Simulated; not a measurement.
**BSiH2 (quartet): B2PLYP, RPA-PBE over a scan of the scale of all distances, 6-31G**

Aim: run BSiH2 (quartet) with these functionals over a scan of the scale of all distances, and hold them against the top wave-function level at the same points.

Computed with an electronic-structure code, Gaussian basis. Level: 6-31G, all electrons in the functionals, frozen cores in the correlation of double hybrids and RPA.

The runs, in order: B2PLYP, RPA-PBE, at 0.887; 1.000; 1.124; 1.317; 1.494; 1.759; 1.963; 2.389.

12 further runs of the same task are left out: 10 that didn't finish, 2 set aside as unsound or not needed.

### Step 1. The geometry

The geometry derives from a PBE0/def2-TZVP stationary point (not a proven minimum). All distances are scaled together.

4 atoms, charge 0, spin multiplicity 4.

Atoms are counted from 1 here; the program's logs count them from 0.

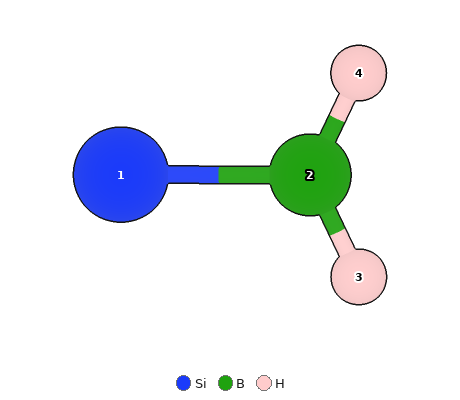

The geometry (silicon blue, boron green, hydrogen pink); atoms are numbered from 1 in the order of the file.

No dispersion term is added.

The geometry shown and the zero of energy belong to the point 1.000. The yardstick, FCI, and other wave-function levels (R restricted, U unrestricted, valence and pair active spaces) come from earlier runs.

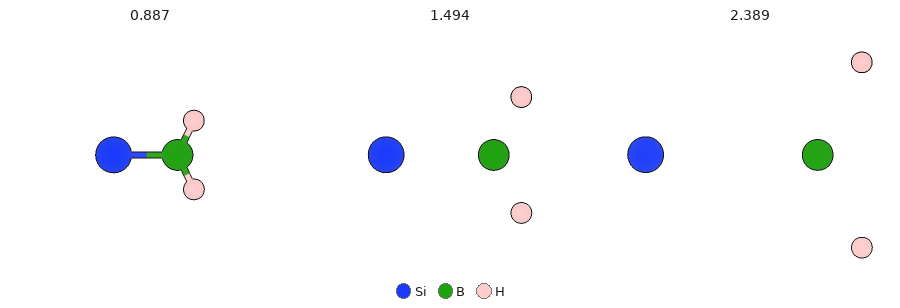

Three points of the scan; sticks are drawn by distance.

### Step 2. B2PLYP, 0.887

in.yaml reads:

```yaml
crystal:
  periodic: [false, false, false]
  atoms:
    - {symbol: Si, position_ang: [0.000000, 0.000000, 0.576520]}
    - {symbol: B, position_ang: [0.000000, 0.000000, -1.191096]}
    - {symbol: H, position_ang: [0.000000, -0.954371, -1.644399]}
    - {symbol: H, position_ang: [0.000000, 0.954371, -1.644399]}
basis:
  gaussian: {orbitals: 6-31G}
magnetization: {spin_polarized: true, initial_magnetization: 3}
hamiltonian: {xc: {name: B2PLYP}}
correlation: {electrons: outside_noble_gas}
```

Command:

```bash
> dft run in.yaml --threads 1 --pin off --events-out ev --progress --plain --max-ram 2393MiB
```

Output:

```text
Functional definition: B2PLYP
  name "B2PLYP"
  cite "Grimme, J. Chem. Phys. 124, 034108 (2006) doi:10.1063/1.2148954"
  cite "Becke, Phys. Rev. A 38, 3098 (1988) doi:10.1103/PhysRevA.38.3098"
  cite "Lee, Yang & Parr, Phys. Rev. B 37, 785 (1988) doi:10.1103/PhysRevB.37.785"
  parameter a = 0.53
  parameter c = 0.27
  exchange = (1 - a)*b88_x + a*exact_x
  correlation = (1 - c)*lyp_c + c*(mp2_os + mp2_ss)
330 factors; integrals over basis functions are off by at most 1.8e-4 eV
mean field evaluation 1: about -8573.0250 eV, gradient 1.2e1 eV
mean field evaluation 2: about -8573.0239 eV, gradient 1.2e1 eV
mean field evaluation 4: about -8574.2019 eV, gradient 9.6e-1 eV
mean field evaluation 8: about -8574.2505 eV, gradient 5.7e-2 eV
mean field evaluation 16: about -8574.2506 eV, gradient 1.1e-6 eV
mean field -8574.25064726 eV, -315.0978994509 hartree, gradient 1.0e-6 eV, S^2 3.751158; 0 other end points of the search recorded, 0 dependent functions left out
6 core orbitals not correlated: weight in the atoms' cores, before any rotation towards them, 1.000 or more for the frozen orbitals, at most 0.000 for the correlated occupied ones
reference -8574.25076092 eV, -315.0979036280 hartree; 6, 3 occupied and 14, 17 virtual orbitals, 330 factors
second order -2.56692697 eV of doubles, -0.00000000 eV of singles
Total energy: -8574.94383120 eV, -315.1233734910 hartree
```

Run time: 0.66 s. Hardware: 1 thread of Arm Neoverse V2, shared host.

From the report: ⟨S²⟩ of the determinant 3.751 (pure quartet: 3.75).

### Step 3. B2PLYP, 1.000

in.yaml reads:

```yaml
crystal:
  periodic: [false, false, false]
  atoms:
    - {symbol: Si, position_ang: [0.000000, 0.000000, 0.649966]}
    - {symbol: B, position_ang: [0.000000, 0.000000, -1.342837]}
    - {symbol: H, position_ang: [0.000000, -1.075954, -1.853888]}
    - {symbol: H, position_ang: [0.000000, 1.075954, -1.853888]}
basis:
  gaussian: {orbitals: 6-31G}
magnetization: {spin_polarized: true, initial_magnetization: 3}
hamiltonian: {xc: {name: B2PLYP}}
correlation: {electrons: outside_noble_gas}
```

Same command.

Output, cut to the lines that bear on the results:

```text
Functional definition: B2PLYP
  name "B2PLYP"
  cite "Grimme, J. Chem. Phys. 124, 034108 (2006) doi:10.1063/1.2148954"
  cite "Becke, Phys. Rev. A 38, 3098 (1988) doi:10.1103/PhysRevA.38.3098"
  cite "Lee, Yang & Parr, Phys. Rev. B 37, 785 (1988) doi:10.1103/PhysRevB.37.785"
[...]
330 factors; integrals over basis functions are off by at most 2.5e-4 eV
[...]
mean field -8575.38219131 eV, -315.1394829278 hartree, gradient 4.2e-6 eV, S^2 3.751733; 0 other end points of the search recorded, 0 dependent functions left out
6 core orbitals not correlated: weight in the atoms' cores, before any rotation towards them, 1.000 or more for the frozen orbitals, at most 0.000 for the correlated occupied ones
reference -8575.38231299 eV, -315.1394873996 hartree; 6, 3 occupied and 14, 17 virtual orbitals, 330 factors
second order -2.69633887 eV of doubles, -0.00000000 eV of singles
Total energy: -8576.11032449 eV, -315.1662413285 hartree
```

Run time: 0.69 s. Hardware: 1 thread of Arm Neoverse V2, shared host.

From the report: ⟨S²⟩ of the determinant 3.752 (pure quartet: 3.75).

### Step 4. B2PLYP, 1.124

in.yaml reads:

```yaml
crystal:
  periodic: [false, false, false]
  atoms:
    - {symbol: Si, position_ang: [0.000000, 0.000000, 0.730562]}
    - {symbol: B, position_ang: [0.000000, 0.000000, -1.509349]}
    - {symbol: H, position_ang: [0.000000, -1.209372, -2.083770]}
    - {symbol: H, position_ang: [0.000000, 1.209372, -2.083770]}
basis:
  gaussian: {orbitals: 6-31G}
magnetization: {spin_polarized: true, initial_magnetization: 3}
hamiltonian: {xc: {name: B2PLYP}}
correlation: {electrons: outside_noble_gas}
```

The command is unchanged.

Output, cut to the lines that bear on the results:

```text
Functional definition: B2PLYP
  name "B2PLYP"
  cite "Grimme, J. Chem. Phys. 124, 034108 (2006) doi:10.1063/1.2148954"
  cite "Becke, Phys. Rev. A 38, 3098 (1988) doi:10.1103/PhysRevA.38.3098"
  cite "Lee, Yang & Parr, Phys. Rev. B 37, 785 (1988) doi:10.1103/PhysRevB.37.785"
[...]
330 factors; integrals over basis functions are off by at most 3.1e-4 eV
[...]
mean field -8574.73563279 eV, -315.1157223406 hartree, gradient 5.6e-6 eV, S^2 3.753349; 0 other end points of the search recorded, 0 dependent functions left out
6 core orbitals not correlated: weight in the atoms' cores, before any rotation towards them, 1.000 or more for the frozen orbitals, at most 0.000 for the correlated occupied ones
reference -8574.73575914 eV, -315.1157269839 hartree; 6, 3 occupied and 14, 17 virtual orbitals, 330 factors
second order -2.84367675 eV of doubles, -0.00000000 eV of singles
Total energy: -8575.50355187 eV, -315.1439428460 hartree
```

It took 0.69 s on 1 thread of Arm Neoverse V2, shared host.

From the report: ⟨S²⟩ of the determinant 3.753 (pure quartet: 3.75).

From 1.000: +14.0 kcal/mol.

### Step 5. B2PLYP, 1.317

in.yaml reads:

```yaml
crystal:
  periodic: [false, false, false]
  atoms:
    - {symbol: Si, position_ang: [0.000000, 0.000000, 0.856005]}
    - {symbol: B, position_ang: [0.000000, 0.000000, -1.768516]}
    - {symbol: H, position_ang: [0.000000, -1.417031, -2.441570]}
    - {symbol: H, position_ang: [0.000000, 1.417031, -2.441570]}
basis:
  gaussian: {orbitals: 6-31G}
magnetization: {spin_polarized: true, initial_magnetization: 3}
hamiltonian: {xc: {name: B2PLYP}}
correlation: {electrons: outside_noble_gas}
```

Same command.

Output, cut to the lines that bear on the results:

```text
Functional definition: B2PLYP
  name "B2PLYP"
  cite "Grimme, J. Chem. Phys. 124, 034108 (2006) doi:10.1063/1.2148954"
  cite "Becke, Phys. Rev. A 38, 3098 (1988) doi:10.1103/PhysRevA.38.3098"
  cite "Lee, Yang & Parr, Phys. Rev. B 37, 785 (1988) doi:10.1103/PhysRevB.37.785"
[...]
330 factors; integrals over basis functions are off by at most 2.9e-4 eV
[...]
mean field -8572.42788507 eV, -315.0309141762 hartree, gradient 3.1e-6 eV, S^2 3.756279; 0 other end points of the search recorded, 0 dependent functions left out
6 core orbitals not correlated: weight in the atoms' cores, before any rotation towards them, 1.000 or more for the frozen orbitals, at most 0.000 for the correlated occupied ones
reference -8572.42802311 eV, -315.0309192489 hartree; 6, 3 occupied and 14, 17 virtual orbitals, 330 factors
second order -2.91657760 eV of doubles, -0.00000000 eV of singles
Total energy: -8573.21549906 eV, -315.0598584563 hartree
```

Wall time 0.69 s (1 thread of Arm Neoverse V2, shared host).

From the report: ⟨S²⟩ of the determinant 3.756 (pure quartet: 3.75).

From 1.000: +66.8 kcal/mol.

### Step 6. B2PLYP, 1.494

in.yaml reads:

```yaml
crystal:
  periodic: [false, false, false]
  atoms:
    - {symbol: Si, position_ang: [0.000000, 0.000000, 0.971049]}
    - {symbol: B, position_ang: [0.000000, 0.000000, -2.006198]}
    - {symbol: H, position_ang: [0.000000, -1.607475, -2.769708]}
    - {symbol: H, position_ang: [0.000000, 1.607475, -2.769708]}
basis:
  gaussian: {orbitals: 6-31G}
magnetization: {spin_polarized: true, initial_magnetization: 3}
hamiltonian: {xc: {name: B2PLYP}}
correlation: {electrons: outside_noble_gas}
```

The command is unchanged.

Output, cut to the lines that bear on the results:

```text
Functional definition: B2PLYP
  name "B2PLYP"
  cite "Grimme, J. Chem. Phys. 124, 034108 (2006) doi:10.1063/1.2148954"
  cite "Becke, Phys. Rev. A 38, 3098 (1988) doi:10.1103/PhysRevA.38.3098"
  cite "Lee, Yang & Parr, Phys. Rev. B 37, 785 (1988) doi:10.1103/PhysRevB.37.785"
[...]
330 factors; integrals over basis functions are off by at most 2.8e-4 eV
[...]
mean field -8570.33685105 eV, -314.9540700932 hartree, gradient 6.6e-6 eV, S^2 3.772593; 6 other end points of the search recorded, 0 dependent functions left out
6 core orbitals not correlated: weight in the atoms' cores, before any rotation towards them, 1.000 or more for the frozen orbitals, at most 0.000 for the correlated occupied ones
reference -8570.33699691 eV, -314.9540754533 hartree; 6, 3 occupied and 14, 17 virtual orbitals, 330 factors
second order -2.78916148 eV of doubles, -0.00000000 eV of singles
Total energy: -8571.09007051 eV, -314.9817503977 hartree
```

It took 1.1 s on 1 thread of Arm Neoverse V2, shared host.

From the report: ⟨S²⟩ of the determinant 3.773 (pure quartet: 3.75).

From 1.000: +115.8 kcal/mol.

### Step 7. B2PLYP, 1.759

in.yaml reads:

```yaml
crystal:
  periodic: [false, false, false]
  atoms:
    - {symbol: Si, position_ang: [0.000000, 0.000000, 1.143290]}
    - {symbol: B, position_ang: [0.000000, 0.000000, -2.362050]}
    - {symbol: H, position_ang: [0.000000, -1.892603, -3.260989]}
    - {symbol: H, position_ang: [0.000000, 1.892603, -3.260989]}
basis:
  gaussian: {orbitals: 6-31G}
magnetization: {spin_polarized: true, initial_magnetization: 3}
hamiltonian: {xc: {name: B2PLYP}}
correlation: {electrons: outside_noble_gas}
```

The command is unchanged.

Output, cut to the lines that bear on the results:

```text
Functional definition: B2PLYP
  name "B2PLYP"
  cite "Grimme, J. Chem. Phys. 124, 034108 (2006) doi:10.1063/1.2148954"
  cite "Becke, Phys. Rev. A 38, 3098 (1988) doi:10.1103/PhysRevA.38.3098"
  cite "Lee, Yang & Parr, Phys. Rev. B 37, 785 (1988) doi:10.1103/PhysRevB.37.785"
[...]
330 factors; integrals over basis functions are off by at most 1.7e-4 eV
[...]
mean field -8568.27678773 eV, -314.8783641623 hartree, gradient 1.3e-7 eV, S^2 4.000194; 6 other end points of the search recorded, 0 dependent functions left out
6 core orbitals not correlated: weight in the atoms' cores, before any rotation towards them, 1.000 or more for the frozen orbitals, at most 0.000 for the correlated occupied ones
reference -8568.27694935 eV, -314.8783701017 hartree; 6, 3 occupied and 14, 17 virtual orbitals, 330 factors
second order -2.23915510 eV of doubles, -0.00000000 eV of singles
Total energy: -8568.88152122 eV, -314.9005877084 hartree
```

It took 1.9 s on 1 thread of Arm Neoverse V2, shared host.

From the report: ⟨S²⟩ of the determinant 4.000 (pure quartet: 3.75).

From 1.000: +166.7 kcal/mol.

### Step 8. B2PLYP, 1.963

in.yaml reads:

```yaml
crystal:
  periodic: [false, false, false]
  atoms:
    - {symbol: Si, position_ang: [0.000000, 0.000000, 1.275884]}
    - {symbol: B, position_ang: [0.000000, 0.000000, -2.635989]}
    - {symbol: H, position_ang: [0.000000, -2.112098, -3.639182]}
    - {symbol: H, position_ang: [0.000000, 2.112098, -3.639182]}
basis:
  gaussian: {orbitals: 6-31G}
magnetization: {spin_polarized: true, initial_magnetization: 3}
hamiltonian: {xc: {name: B2PLYP}}
correlation: {electrons: outside_noble_gas}
```

Launched as before.

Output, cut to the lines that bear on the results:

```text
Functional definition: B2PLYP
  name "B2PLYP"
  cite "Grimme, J. Chem. Phys. 124, 034108 (2006) doi:10.1063/1.2148954"
  cite "Becke, Phys. Rev. A 38, 3098 (1988) doi:10.1103/PhysRevA.38.3098"
  cite "Lee, Yang & Parr, Phys. Rev. B 37, 785 (1988) doi:10.1103/PhysRevB.37.785"
[...]
330 factors; integrals over basis functions are off by at most 1.5e-4 eV
[...]
mean field -8567.54169724 eV, -314.8513500851 hartree, gradient 4.4e-6 eV, S^2 4.197239; 8 other end points of the search recorded, 0 dependent functions left out
6 core orbitals not correlated: weight in the atoms' cores, before any rotation towards them, 1.000 or more for the frozen orbitals, at most 0.000 for the correlated occupied ones
reference -8567.54186467 eV, -314.8513562382 hartree; 6, 3 occupied and 14, 17 virtual orbitals, 330 factors
second order -1.88171285 eV of doubles, -0.00000000 eV of singles
Total energy: -8568.04992714 eV, -314.8700271896 hartree
```

Wall time 3.2 s (1 thread of Arm Neoverse V2, shared host).

From the report: ⟨S²⟩ of the determinant 4.197 (pure quartet: 3.75).

From 1.000: +185.9 kcal/mol.

### Step 9. B2PLYP, 2.389

in.yaml reads:

```yaml
crystal:
  periodic: [false, false, false]
  atoms:
    - {symbol: Si, position_ang: [0.000000, 0.000000, 1.552769]}
    - {symbol: B, position_ang: [0.000000, 0.000000, -3.208037]}
    - {symbol: H, position_ang: [0.000000, -2.570454, -4.428938]}
    - {symbol: H, position_ang: [0.000000, 2.570454, -4.428938]}
basis:
  gaussian: {orbitals: 6-31G}
magnetization: {spin_polarized: true, initial_magnetization: 3}
hamiltonian: {xc: {name: B2PLYP}}
correlation: {electrons: outside_noble_gas}
```

Same command.

Output, cut to the lines that bear on the results:

```text
Functional definition: B2PLYP
  name "B2PLYP"
  cite "Grimme, J. Chem. Phys. 124, 034108 (2006) doi:10.1063/1.2148954"
  cite "Becke, Phys. Rev. A 38, 3098 (1988) doi:10.1103/PhysRevA.38.3098"
  cite "Lee, Yang & Parr, Phys. Rev. B 37, 785 (1988) doi:10.1103/PhysRevB.37.785"
[...]
330 factors; integrals over basis functions are off by at most 3.1e-4 eV
[...]
mean field -8566.88368002 eV, -314.8271683986 hartree, gradient 1.8e-9 eV, S^2 4.537686; 21 other end points of the search recorded, 0 dependent functions left out
6 core orbitals not correlated: weight in the atoms' cores, before any rotation towards them, 1.000 or more for the frozen orbitals, at most 0.000 for the correlated occupied ones
reference -8566.88387497 eV, -314.8271755629 hartree; 6, 3 occupied and 14, 17 virtual orbitals, 330 factors
second order -1.52219035 eV of doubles, -0.00000000 eV of singles
Total energy: -8567.29486637 eV, -314.8422792181 hartree
```

It took 18 s on 1 thread of Arm Neoverse V2, shared host.

From the report: ⟨S²⟩ of the determinant 4.538 (pure quartet: 3.75). The determinant is far from a pure spin state, so its energy mixes those of several spin states (harmless only where they are near-degenerate, as at dissociation).

From 1.000: +203.3 kcal/mol.

### Step 10. RPA-PBE, 0.887

in.yaml reads:

```yaml
crystal:
  periodic: [false, false, false]
  atoms:
    - {symbol: Si, position_ang: [0.000000, 0.000000, 0.576520]}
    - {symbol: B, position_ang: [0.000000, 0.000000, -1.191096]}
    - {symbol: H, position_ang: [0.000000, -0.954371, -1.644399]}
    - {symbol: H, position_ang: [0.000000, 0.954371, -1.644399]}
basis:
  gaussian: {orbitals: 6-31G}
magnetization: {spin_polarized: true, initial_magnetization: 3}
hamiltonian: {xc: {name: PBE}}
correlation: {method: rpa, electrons: outside_noble_gas}
```

Same command.

Output, cut to the lines that bear on the results:

```text
Functional definition: PBE
  name "PBE"
  cite "Perdew, Burke & Ernzerhof, Phys. Rev. Lett. 77, 3865 (1996) doi:10.1103/PhysRevLett.77.3865"
  parent pbe
[...]
330 factors; integrals over basis functions are off by at most 1.8e-4 eV
[...]
mean field -8574.69716760 eV, -315.1143087710 hartree, gradient 2.6e-6 eV, S^2 3.750649; 1 other end points of the search recorded, 0 dependent functions left out
6 core orbitals not correlated: weight in the atoms' cores, before any rotation towards them, 1.000 or more for the frozen orbitals, at most 0.000 for the correlated occupied ones
reference -8559.69057247 eV, -314.5628265718 hartree; 6, 3 occupied and 14, 17 virtual orbitals, 330 factors
Total energy: -8564.13731972 eV, -314.7262415190 hartree
```

It took 0.81 s on 1 thread of Arm Neoverse V2, shared host.

From the report: ⟨S²⟩ of the determinant 3.751 (pure quartet: 3.75).

### Step 11. RPA-PBE, 1.000

in.yaml reads:

```yaml
crystal:
  periodic: [false, false, false]
  atoms:
    - {symbol: Si, position_ang: [0.000000, 0.000000, 0.649966]}
    - {symbol: B, position_ang: [0.000000, 0.000000, -1.342837]}
    - {symbol: H, position_ang: [0.000000, -1.075954, -1.853888]}
    - {symbol: H, position_ang: [0.000000, 1.075954, -1.853888]}
basis:
  gaussian: {orbitals: 6-31G}
magnetization: {spin_polarized: true, initial_magnetization: 3}
hamiltonian: {xc: {name: PBE}}
correlation: {method: rpa, electrons: outside_noble_gas}
```

Same command.

Output, cut to the lines that bear on the results:

```text
Functional definition: PBE
  name "PBE"
  cite "Perdew, Burke & Ernzerhof, Phys. Rev. Lett. 77, 3865 (1996) doi:10.1103/PhysRevLett.77.3865"
  parent pbe
[...]
330 factors; integrals over basis functions are off by at most 2.5e-4 eV
[...]
mean field -8575.92118713 eV, -315.1592906590 hartree, gradient 2.1e-6 eV, S^2 3.750799; 3 other end points of the search recorded, 0 dependent functions left out
6 core orbitals not correlated: weight in the atoms' cores, before any rotation towards them, 1.000 or more for the frozen orbitals, at most 0.000 for the correlated occupied ones
reference -8560.82328669 eV, -314.6044530514 hartree; 6, 3 occupied and 14, 17 virtual orbitals, 330 factors
Total energy: -8565.54221936 eV, -314.7778706286 hartree
```

It took 1.3 s on 1 thread of Arm Neoverse V2, shared host.

From the report: ⟨S²⟩ of the determinant 3.751 (pure quartet: 3.75).

### Step 12. RPA-PBE, 1.124

in.yaml reads:

```yaml
crystal:
  periodic: [false, false, false]
  atoms:
    - {symbol: Si, position_ang: [0.000000, 0.000000, 0.730562]}
    - {symbol: B, position_ang: [0.000000, 0.000000, -1.509349]}
    - {symbol: H, position_ang: [0.000000, -1.209372, -2.083770]}
    - {symbol: H, position_ang: [0.000000, 1.209372, -2.083770]}
basis:
  gaussian: {orbitals: 6-31G}
magnetization: {spin_polarized: true, initial_magnetization: 3}
hamiltonian: {xc: {name: PBE}}
correlation: {method: rpa, electrons: outside_noble_gas}
```

The command is unchanged.

Output, cut to the lines that bear on the results:

```text
Functional definition: PBE
  name "PBE"
  cite "Perdew, Burke & Ernzerhof, Phys. Rev. Lett. 77, 3865 (1996) doi:10.1103/PhysRevLett.77.3865"
  parent pbe
[...]
330 factors; integrals over basis functions are off by at most 3.1e-4 eV
[...]
mean field -8575.41350172 eV, -315.1406335642 hartree, gradient 2.8e-6 eV, S^2 3.751194; 3 other end points of the search recorded, 0 dependent functions left out
6 core orbitals not correlated: weight in the atoms' cores, before any rotation towards them, 1.000 or more for the frozen orbitals, at most 0.000 for the correlated occupied ones
reference -8560.08879779 eV, -314.5774610822 hartree; 6, 3 occupied and 14, 17 virtual orbitals, 330 factors
Total energy: -8565.16478088 eV, -314.7640000200 hartree
```

It took 1.4 s on 1 thread of Arm Neoverse V2, shared host.

From the report: ⟨S²⟩ of the determinant 3.751 (pure quartet: 3.75).

From 1.000: +8.7 kcal/mol.

### Step 13. RPA-PBE, 1.317

in.yaml reads:

```yaml
crystal:
  periodic: [false, false, false]
  atoms:
    - {symbol: Si, position_ang: [0.000000, 0.000000, 0.856005]}
    - {symbol: B, position_ang: [0.000000, 0.000000, -1.768516]}
    - {symbol: H, position_ang: [0.000000, -1.417031, -2.441570]}
    - {symbol: H, position_ang: [0.000000, 1.417031, -2.441570]}
basis:
  gaussian: {orbitals: 6-31G}
magnetization: {spin_polarized: true, initial_magnetization: 3}
hamiltonian: {xc: {name: PBE}}
correlation: {method: rpa, electrons: outside_noble_gas}
```

Launched as before.

Output, cut to the lines that bear on the results:

```text
Functional definition: PBE
  name "PBE"
  cite "Perdew, Burke & Ernzerhof, Phys. Rev. Lett. 77, 3865 (1996) doi:10.1103/PhysRevLett.77.3865"
  parent pbe
[...]
330 factors; integrals over basis functions are off by at most 2.9e-4 eV
[...]
mean field -8573.29068129 eV, -315.0626213522 hartree, gradient 4.7e-6 eV, S^2 3.751820; 5 other end points of the search recorded, 0 dependent functions left out
6 core orbitals not correlated: weight in the atoms' cores, before any rotation towards them, 1.000 or more for the frozen orbitals, at most 0.000 for the correlated occupied ones
reference -8557.51377130 eV, -314.4828306041 hartree; 6, 3 occupied and 14, 17 virtual orbitals, 330 factors
Total energy: -8563.21942869 eV, -314.6925096456 hartree
```

It took 1.8 s on 1 thread of Arm Neoverse V2, shared host.

From the report: ⟨S²⟩ of the determinant 3.752 (pure quartet: 3.75).

From 1.000: +53.6 kcal/mol.

[end of part 1 of 2]
